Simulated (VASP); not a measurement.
# Lattice vibrations of K2CdSe2O6, part 4 of 4

Wanted: whether K2CdSe2O6 is dynamically stable, and its vibrational spectrum. The start is a cell from a database of measured crystal structures.

VASP 6.6.1; PBEsol; plane waves and PAW (Cd, Se, K_pv, O).

So far. Step 2 (Relax the host): The run ended after 6 ionic steps, 0.092 eV below its first step, once forces and stress met EDIFFG = -0.03. Step 3 (Tight relaxation): The run ended after 19 ionic steps, 0.001 eV below its first step, once forces and stress met EDIFFG = -0.002.

**5. Force constants in the supercell**

System of this step: K2CdSe2O6. The cell holds 44 atoms: 4 Cd, 8 Se, 8 K and 24 O. Cell: a = 9.137 Å, b = 9.137 Å, c = 9.137 Å, α = 77.3°, β = 77.3°, γ = 77.3°. It derives from K2CdSe2O6.

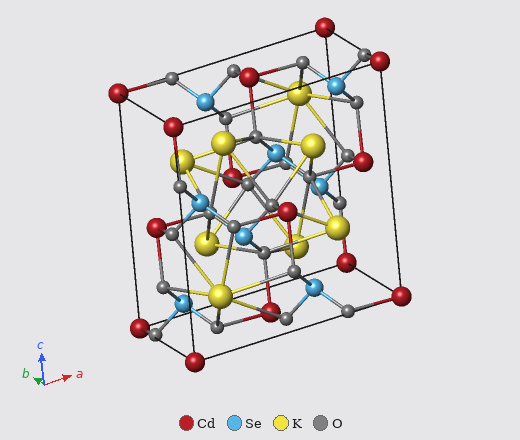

The cell of this step (cadmium red, selenium blue, potassium yellow, oxygen grey). Bonds to atoms that aren't drawn are left out. Some periodic images of atoms are drawn too.

Each independent atom is moved by 0.015 Å both ways; the forces give the force constants out to half the supercell.

File INCAR:

```
SYSTEM = K2CdSe2O6
PREC = Accurate
ENCUT = 480
EDIFF = 1E-07
NELM = 120
ISMEAR = 0
SIGMA = 0.05
LREAL = Auto
ALGO = Fast
GGA = PS
NBANDS = 180
LWAVE = .FALSE.
LCHARG = .FALSE.
KPAR = 4
LASPH = .TRUE.
IBRION = 6
NSW = 1
NFREE = 2
POTIM = 0.015
ISIF = 0
ADDGRID = .TRUE.
```

File POSCAR:

```
K2CdSe2O6
1.0
   -5.7048557256     -3.2936999889      6.3319036253
    5.7048557256     -3.2936999889      6.3319036253
    0.0000000000      6.5873999779      6.3319036253
Cd Se K O
4 8 8 24
Direct
    0.0000000000      0.0000000000      0.0000000000
    0.5000000000      0.5000000000      0.0000000000
    0.5000000000      0.0000000000      0.5000000000
    0.0000000000      0.5000000000      0.5000000000
    0.3754393427      0.3754393427      0.3754393427
    0.8754393427      0.8754393427      0.3754393427
    0.8754393427      0.3754393427      0.8754393427
    0.3754393427      0.8754393427      0.8754393427
    0.6245606573      0.6245606573      0.6245606573
    0.1245606573      0.1245606573      0.6245606573
    0.1245606573      0.6245606573      0.1245606573
    0.6245606573      0.1245606573      0.1245606573
    0.1968853602      0.1968853602      0.1968853602
    0.6968853602      0.6968853602      0.1968853602
    0.6968853602      0.1968853602      0.6968853602
    0.1968853602      0.6968853602      0.6968853602
    0.8031146398      0.8031146398      0.8031146398
    0.3031146398      0.3031146398      0.8031146398
    0.3031146398      0.8031146398      0.3031146398
    0.8031146398      0.3031146398      0.3031146398
    0.4924242722      0.4924242722      0.2565715029
    0.9924242722      0.9924242721      0.2565715029
    0.9924242722      0.4924242722      0.7565715029
    0.4924242722      0.9924242722      0.7565715029
    0.2565715029      0.4924242722      0.4924242721
    0.7565715029      0.9924242722      0.4924242722
    0.7565715029      0.4924242722      0.9924242721
    0.2565715029      0.9924242721      0.9924242722
    0.4924242722      0.2565715029      0.4924242721
    0.9924242721      0.7565715029      0.4924242722
    0.9924242722      0.2565715029      0.9924242721
    0.4924242722      0.7565715029      0.9924242722
    0.7434284971      0.5075757278      0.5075757278
    0.2434284971      0.0075757279      0.5075757278
    0.2434284971      0.5075757278      0.0075757278
    0.7434284971      0.0075757278      0.0075757278
    0.5075757279      0.5075757278      0.7434284971
    0.0075757279      0.0075757278      0.7434284971
    0.0075757278      0.5075757278      0.2434284971
    0.5075757278      0.0075757279      0.2434284971
    0.5075757279      0.7434284971      0.5075757278
    0.0075757279      0.2434284971      0.5075757278
    0.0075757278      0.7434284971      0.0075757278
    0.5075757278      0.2434284971      0.0075757278
```

File KPOINTS:

```
Automatic mesh
0
Gamma
2 2 2
0 0 0
```

PAW data sets: Cd, Se, K_pv and O (PBE family, release 64).

Run with:

```console
mpirun -np 4 vasp_std
```

The program printed:

```text
[banner, memory and clock lines left out]
running    4 mpi-ranks, on    1 nodes
 distrk:  each k-point on    1 cores,    4 groups
 distr:  one band on    1 cores,    1 groups

 POSCAR found type information on POSCAR CdSeK O
 POSCAR found :  4 types and      44 ions
 [... a notice as in an earlier step ...]

 LDA part: xc-table for (Slater+PW92), standard interpolation
 POSCAR, INCAR and KPOINTS ok, starting setup
 FFT: planning ... GRIDC
 FFT: planning ... GRID_SOFT
 FFT: planning ... GRID
 WAVECAR not read
 entering main loop
       N       E                     dE             d eps       ncg     rms          rms(c)
DAV:   1     0.265604212597E+04    0.26560E+04   -0.13435E+05  1440   0.147E+03
DAV:   2     0.599808633748E+02   -0.25961E+04   -0.24846E+04  1648   0.395E+02
DAV:   3    -0.258396984263E+03   -0.31838E+03   -0.31551E+03  1676   0.145E+02
DAV:   4    -0.267853144155E+03   -0.94562E+01   -0.93566E+01  1672   0.248E+01
DAV:   5    -0.268058369856E+03   -0.20523E+00   -0.20420E+00  1720   0.332E+00    0.516E+01
RMM:   6    -0.227206448963E+03    0.40852E+02   -0.18061E+02  1440   0.240E+01    0.291E+01
RMM:   7    -0.227184817966E+03    0.21631E-01   -0.14759E+01  1442   0.748E+00    0.133E+01
RMM:   8    -0.226728483367E+03    0.45633E+00   -0.27891E+00  1441   0.394E+00    0.616E+00
RMM:   9    -0.226748203281E+03   -0.19720E-01   -0.56945E-01  1453   0.188E+00    0.109E+00
RMM:  10    -0.226748105419E+03    0.97863E-04   -0.33258E-01  1465   0.986E-01    0.939E-01
RMM:  11    -0.226747488871E+03    0.61655E-03   -0.44856E-02  1478   0.426E-01    0.308E-01
RMM:  12    -0.226747341365E+03    0.14751E-03   -0.15779E-02  1442   0.245E-01    0.109E-01
RMM:  13    -0.226747286439E+03    0.54926E-04   -0.31226E-03  1517   0.934E-02    0.246E-02
RMM:  14    -0.226747341929E+03   -0.55490E-04   -0.53979E-04  1598   0.380E-02    0.187E-02
RMM:  15    -0.226747349303E+03   -0.73747E-05   -0.69852E-05  1604   0.140E-02    0.726E-03
RMM:  16    -0.226747349351E+03   -0.47268E-07   -0.21250E-05  1482   0.813E-03    0.426E-03
RMM:  17    -0.226747349209E+03    0.14200E-06   -0.29433E-06  1413   0.347E-03    0.141E-03
RMM:  18    -0.226747349338E+03   -0.12968E-06   -0.10756E-06  1244   0.177E-03    0.719E-04
RMM:  19    -0.226747349363E+03   -0.24782E-07   -0.19291E-07   901   0.776E-04
   1 F= -.22674735E+03 E0= -.22674735E+03  d E =-.135521E-16
 Found     9 degrees of freedom:
 Finite differences POTIM= 0.01500 DOF=   9
 bond charge predicted
       N       E                     dE             d eps       ncg     rms          rms(c)
DAV:   1    -0.226745834870E+03    0.15145E-02   -0.22954E+00  2280   0.216E+00    0.141E-01
RMM:   2    -0.226746471631E+03   -0.63676E-03   -0.91769E-03  2160   0.191E-01    0.435E-02
RMM:   3    -0.226746536987E+03   -0.65356E-04   -0.11316E-03  2172   0.572E-02    0.251E-02
RMM:   4    -0.226746534469E+03    0.25184E-05   -0.16802E-04  2237   0.219E-02    0.172E-02
RMM:   5    -0.226746529895E+03    0.45743E-05   -0.47414E-05  2166   0.127E-02    0.411E-03
RMM:   6    -0.226746530418E+03   -0.52341E-06   -0.97035E-06  2268   0.521E-03    0.276E-03
RMM:   7    -0.226746530439E+03   -0.20609E-07   -0.14482E-06  1869   0.226E-03    0.152E-03
RMM:   8    -0.226746530475E+03   -0.36045E-07   -0.36863E-07  1546   0.120E-03
   2 F= -.22674653E+03 E0= -.22674653E+03  d E =-.427196E-15
[... from here on, the cycles between the ionic steps are left out ...]
   3 F= -.22674653E+03 E0= -.22674653E+03  d E =-.321422E-19
   4 F= -.22674631E+03 E0= -.22674631E+03  d E =-.354490E-19
   5 F= -.22674631E+03 E0= -.22674631E+03  d E =-.509045E-19
   6 F= -.22674337E+03 E0= -.22674337E+03  d E =-.479753E-19
   7 F= -.22674337E+03 E0= -.22674337E+03  d E =-.398655E-19
   8 F= -.22674379E+03 E0= -.22674379E+03  d E =-.190400E-17
   9 F= -.22674381E+03 E0= -.22674381E+03  d E =-.164274E-19
  10 F= -.22674716E+03 E0= -.22674716E+03  d E =-.473997E-19
  11 F= -.22674716E+03 E0= -.22674716E+03  d E =-.478947E-19
  12 F= -.22674705E+03 E0= -.22674705E+03  d E =-.403243E-19
  13 F= -.22674702E+03 E0= -.22674702E+03  d E =-.509188E-19
  14 F= -.22674701E+03 E0= -.22674701E+03  d E =-.283933E-19
  15 F= -.22674701E+03 E0= -.22674701E+03  d E =-.306830E-19
  16 F= -.22674455E+03 E0= -.22674455E+03  d E =-.113018E-18
  17 F= -.22674462E+03 E0= -.22674462E+03  d E =-.287222E-19
  18 F= -.22674627E+03 E0= -.22674627E+03  d E =-.223375E-10
 Finite differences progress:
  Degree of freedom:   9/  9
  Displacement:        1/  2
  Total:              17/ 18
 bond charge predicted
       N       E                     dE             d eps       ncg     rms          rms(c)
DAV:   1    -0.226740685638E+03    0.55815E-02   -0.40693E+00  2160   0.429E+00    0.460E-01
RMM:   2    -0.226746089073E+03   -0.54034E-02   -0.62465E-02  2160   0.503E-01    0.188E-01
RMM:   3    -0.226746238102E+03   -0.14903E-03   -0.53378E-03  2163   0.155E-01    0.782E-02
RMM:   4    -0.226746231150E+03    0.69520E-05   -0.11203E-03  2175   0.658E-02    0.188E-02
RMM:   5    -0.226746249436E+03   -0.18286E-04   -0.21296E-04  2323   0.246E-02    0.993E-03
RMM:   6    -0.226746250778E+03   -0.13413E-05   -0.23657E-05  2206   0.972E-03    0.416E-03
RMM:   7    -0.226746251276E+03   -0.49850E-06   -0.52080E-06  2137   0.435E-03    0.168E-03
RMM:   8    -0.226746251374E+03   -0.97418E-07   -0.81970E-07  1726   0.189E-03
  19 F= -.22674625E+03 E0= -.22674625E+03  d E =-.100915E-18
 Finite differences progress:
  Degree of freedom:   9/  9
  Displacement:        2/  2
  Total:              18/ 18
```

It took 40 min on 4 MPI ranks of Intel Xeon 6975P-C (Granite Rapids), shared host; peak memory 7.5 GiB.

Parts of OUTCAR (step 5):

```text
   k-points           NKPTS =      4   k-points in BZ     NKDIM =      4   number of bands    NBANDS=    180

   ENCUT  =  480.0 eV  35.28 Ry    5.94 a.u.  16.32 16.32 16.32*2*pi/ulx,y,z

   NELECT =     296.0000    total number of electrons

 E-fermi :  -0.1158

 k-point     1 :       0.0000    0.0000    0.0000
  band No.  band energies     occupation
    ...
    144      -0.5594      2.00000
    145      -0.5587      2.00000
    146      -0.5169      2.00000
    147      -0.5168      2.00000
    148      -0.5125      2.00000
    149       3.3900      0.00000
    150       3.9477      0.00000
    151       3.9495      0.00000
    152       3.9544      0.00000
    153       4.0601      0.00000
    ...

 POSITION                                       TOTAL-FORCE (eV/Angst)
 -----------------------------------------------------------------------------------
      0.00000      0.00000      0.00000         0.000000     -0.000163     -0.000864
      0.00000     -3.29370      6.33190         0.000000     -0.025271     -0.029060
     -2.85243      1.64685      6.33190         0.004008     -0.002277      0.001206
      2.85243      1.64685      6.33190        -0.004008     -0.002277      0.001206
      0.00000      0.00000      7.13174         0.000000      0.165401     -0.154487
      0.00000     -3.29370     13.46364         0.000000     -0.000024      0.003911
     -2.85243      1.64685     13.46364        -0.001811     -0.000665      0.003583
      2.85243      1.64685     13.46364         0.001811     -0.000665      0.003583
      0.00000      0.00000     11.86397         0.000000      0.003758     -0.001655
      0.00000      3.29370      5.53207         0.000000     -0.002835     -0.003113
      2.85243     -1.64685      5.53207        -0.004777     -0.001911     -0.005000
     -2.85243     -1.64685      5.53207         0.004777     -0.001911     -0.005000
      0.00000      0.00000      3.73998         0.000000     -0.000182      0.003895
      0.00000     -3.29370     10.07188         0.000000     -0.001082     -0.000262
     -2.85243      1.64685     10.07188        -0.000015      0.000493      0.000632
      2.85243      1.64685     10.07188         0.000015      0.000493      0.000632
      0.00000      0.00000     15.25573         0.000000     -0.000653     -0.000444
      0.00000      3.29370      8.92383         0.000000     -0.000504     -0.000976
      2.85243     -1.64685      8.92383         0.004032      0.000329     -0.001131
     -2.85243     -1.64685      8.92383        -0.004032      0.000329     -0.001131
      0.00000     -1.55366      7.84555         0.000000     -0.117212      0.146786
     -0.00000     -4.84736     14.19246         0.000000      0.001293      0.001223
     -2.85243      0.09319     14.19246         0.000779      0.001885      0.000531
      2.85243      0.09319     14.19246        -0.000779      0.001885      0.000531
[...]
-----------------------------------------------------------------------------------
    total drift:                                0.000002      0.002869     -0.000406

  FREE ENERGIE OF THE ION-ELECTRON SYSTEM (eV)
  ---------------------------------------------------
  free  energy   TOTEN  =      -226.7462513736 eV

  energy  without entropy=     -226.7462513736  energy(sigma->0) =     -226.74625137

 Eigenvectors and eigenvalues of the dynamical matrix
 ----------------------------------------------------

   1 f  =   23.943445 THz   150.441101 2PiTHz  798.667352 cm-1    99.022087 meV
             X         Y         Z           dx          dy          dz
      0.000000  0.000000  0.000000    -0.000000   -0.000000    0.000000
      0.000000 -3.293700  6.331904     0.000000   -0.000000    0.000000
     -2.852428  1.646850  6.331904     0.000000    0.000000    0.000000
      2.852428  1.646850  6.331904    -0.000000    0.000000    0.000000
      0.000000  0.000000  7.131737     0.000000    0.000000   -0.114210
[...]
4.197934 -2.423678  4.803255     0.151639   -0.087549   -0.081605
     -1.506922 -2.423678  4.803255     0.151639   -0.087549   -0.081605

   2 f  =   23.769996 THz   149.351288 2PiTHz  792.881710 cm-1    98.304759 meV
             X         Y         Z           dx          dy          dz
      0.000000  0.000000  0.000000    -0.000000   -0.000000    0.005562
      0.000000 -3.293700  6.331904     0.000000   -0.000000    0.005562
     -2.852428  1.646850  6.331904     0.000000   -0.000000    0.005562
      2.852428  1.646850  6.331904    -0.000000   -0.000000    0.005562
      0.000000  0.000000  7.131737     0.000000    0.000000   -0.115183
      0.000000 -3.293700 13.463641    -0.000000    0.000000   -0.115183
     -2.852428  1.646850 13.463641     0.000000    0.000000   -0.115183
      2.852428  1.646850 13.463641    -0.000000    0.000000   -0.115183
      0.000000  0.000000 11.863974    -0.000000    0.000000   -0.115183
      0.000000  3.293700  5.532070     0.000000    0.000000   -0.115183
      2.852428 -1.646850  5.532070    -0.000000    0.000000   -0.115183
     -2.852428 -1.646850  5.532070     0.000000    0.000000   -0.115183
      0.000000  0.000000  3.739977     0.000000    0.000000    0.000105
      0.000000 -3.293700 10.071881    -0.000000    0.000000    0.000105
     -2.852428  1.646850 10.071881     0.000000    0.000000    0.000105
      2.852428  1.646850 10.071881    -0.000000    0.000000    0.000105
      0.000000  0.000000 15.255733    -0.000000    0.000000    0.000105
      0.000000  3.293700  8.923830     0.000000    0.000000    0.000105
      2.852428 -1.646850  8.923830    -0.000000    0.000000    0.000105
     -2.852428 -1.646850  8.923830     0.000000    0.000000    0.000105
      0.000000 -1.553657  7.860552    -0.000000   -0.174516    0.082360
     -0.000000 -4.847357 14.192456     0.000000   -0.174516    0.082360
     -2.852428  0.093193 14.192456     0.000000   -0.174516    0.082360
      2.852428  0.093193 14.192456    -0.000000   -0.174516    0.082360
[...]
4.197934 -2.423678  4.803255    -0.151136    0.087258    0.082360
     -1.506922 -2.423678  4.803255    -0.151136    0.087258    0.082360

   3 f  =   23.744770 THz   149.192792 2PiTHz  792.040282 cm-1    98.200435 meV
             X         Y         Z           dx          dy          dz
      0.000000  0.000000  0.000000     0.016490    0.000912   -0.000248
      0.000000 -3.293700  6.331904    -0.016490   -0.000912    0.000248
     -2.852428  1.646850  6.331904    -0.001580   -0.009521    0.002589
      2.852428  1.646850  6.331904     0.001580    0.009520   -0.002589
      0.000000  0.000000  7.131737    -0.064287   -0.003556    0.014683
      0.000000 -3.293700 13.463641     0.064287    0.003554   -0.014687
     -2.852428  1.646850 13.463641     0.006158    0.037117   -0.153308
      2.852428  1.646850 13.463641    -0.006158   -0.037115    0.153312
      0.000000  0.000000 11.863974    -0.064287   -0.003556    0.014683
      0.000000  3.293700  5.532070     0.064287    0.003554   -0.014687
      2.852428 -1.646850  5.532070     0.006158    0.037117   -0.153308
     -2.852428 -1.646850  5.532070    -0.006158   -0.037115    0.153312
      0.000000  0.000000  3.739977     0.005031    0.000278   -0.000720
      0.000000 -3.293700 10.071881    -0.005031   -0.000278    0.000721
     -2.852428  1.646850 10.071881    -0.000482   -0.002904    0.007522
      2.852428  1.646850 10.071881     0.000482    0.002904   -0.007522
      0.000000  0.000000 15.255733     0.005031    0.000278   -0.000720
      0.000000  3.293700  8.923830    -0.005031   -0.000278    0.000721
      2.852428 -1.646850  8.923830    -0.000482   -0.002904    0.007522
     -2.852428 -1.646850  8.923830     0.000482    0.002904   -0.007522
    [... 6084 further lines ...]
      1.345506  2.516872  4.803255     0.102062    0.176777   -0.000000
      4.197934 -2.423678  4.803255     0.102062    0.176777   -0.000000
     -1.506922 -2.423678  4.803255     0.102062    0.176777   -0.000000

 ELASTIC MODULI CONTR FROM IONIC RELAXATION (kBar)
 Direction    XX          YY          ZZ          XY          YZ          ZX
 --------------------------------------------------------------------------------
 XX           0.0000      0.0000      0.0000      0.0000      0.0000      0.0000
 YY           0.0000      0.0000      0.0000      0.0000      0.0000      0.0000
 ZZ           0.0000      0.0000      0.0000      0.0000      0.0000      0.0000
 XY           0.0000      0.0000      0.0000      0.0000      0.0000      0.0000
 YZ           0.0000      0.0000      0.0000      0.0000      0.0000      0.0000
 ZX           0.0000      0.0000      0.0000      0.0000      0.0000      0.0000
 --------------------------------------------------------------------------------

[... 1 part as in an earlier step ...]

[... 13 further parts left out ...]
```

The last energy, forces, stress and levels in OUTCAR belong to the last displaced cell, not to the cell of POSCAR.

This step gave:

| Property | Result |
| --- | --- |
| electrons | 296 |
| lowest frequency | -45.49 cm⁻¹ |
| highest frequency | 805.0 cm⁻¹ |
| dynamically stable | no |

With the long-range dipole term. The phonon branches at the labelled points (cm⁻¹):

```csv
point,branch 1,branch 2,branch 3,branch 4,branch 30,branch 31,branch 32,branch 33
Γ,-45,0,0,0,710,788,798,799
L,22,26,58,69,741,776,793,805
B1,63,70,80,87,751,780,786,794
jump to B,63,70,80,87,751,780,786,794
Z,-34,41,57,57,706,706,800,803
Γ,-45,0,0,0,710,710,799,800
X,63,68,85,86,751,782,785,795
jump to Q,63,68,85,86,751,782,785,795
F,45,58,68,77,753,779,788,792
P1,42,52,69,75,748,774,787,798
Z,-34,41,57,57,706,706,800,803
jump to L,22,26,58,69,741,776,793,805
P,42,52,69,75,748,774,787,798
```

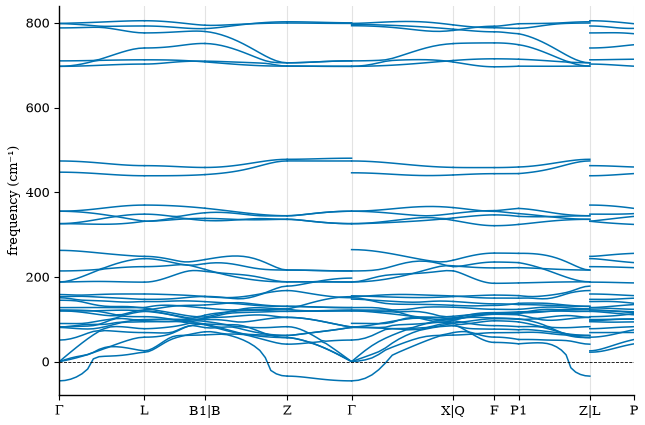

Phonon branches along the path.

The phonon density of states has structure finer than the step of the table below, so its rows give means over 50 cm⁻¹, whole bins alone (the curve runs from -72.2 to 831 cm⁻¹). Peaks (cm⁻¹: height): 69.2: 0.148, 103.9: 0.198, 117.3: 0.204, 152.0: 0.158, 345.4: 0.129, 711.0: 0.134, 797.8: 0.124.

Table of phonon density of states by frequency; means over each step:

```csv
frequency (cm⁻¹),phonon density of states (states/cm⁻¹/cell)
0,0.00472
50,0.0746
100,0.165
150,0.0941
200,0.0445
250,0.0359
300,0.00418
350,0.0758
400,1.5e-5
450,0.0392
500,8.1e-4
550,0
600,0
650,0
700,0.0465
750,0.0207
800,0.0528
```

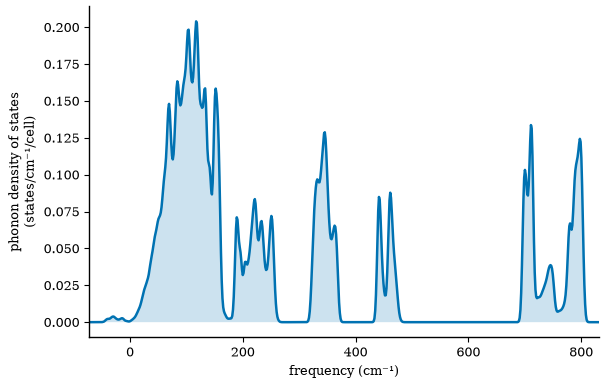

Phonon density of states, plotted against frequency.

**6. Outcome**

- highest frequency: 805 cm⁻¹
- lowest frequency: -45.5 cm⁻¹

The spectrum reaches 805 cm⁻¹, and its lowest point lies at -45 cm⁻¹. Imaginary modes (printed as negative) make the structure unstable in the harmonic picture at these settings. Where their wave vectors fit the supercell they are computed directly; elsewhere they may come from the interpolation. Frequencies between the wave vectors that fit the supercell are interpolated.

[Lines on the potential files, build, host, timing and source positions are cut from VASP's logs without a mark.]

[Logs are printed without paths, hosts, clocks, repeated set-up lines and the standing remarks that a program may print on its own settings, such as how far it seeks lower states.]

[Hosts, paths, dates, database ids (printed as entryN), source tags and the programs' standing remarks are cut or masked in the printed files.]

[Runs that stopped without an error message from VASP are left out.]
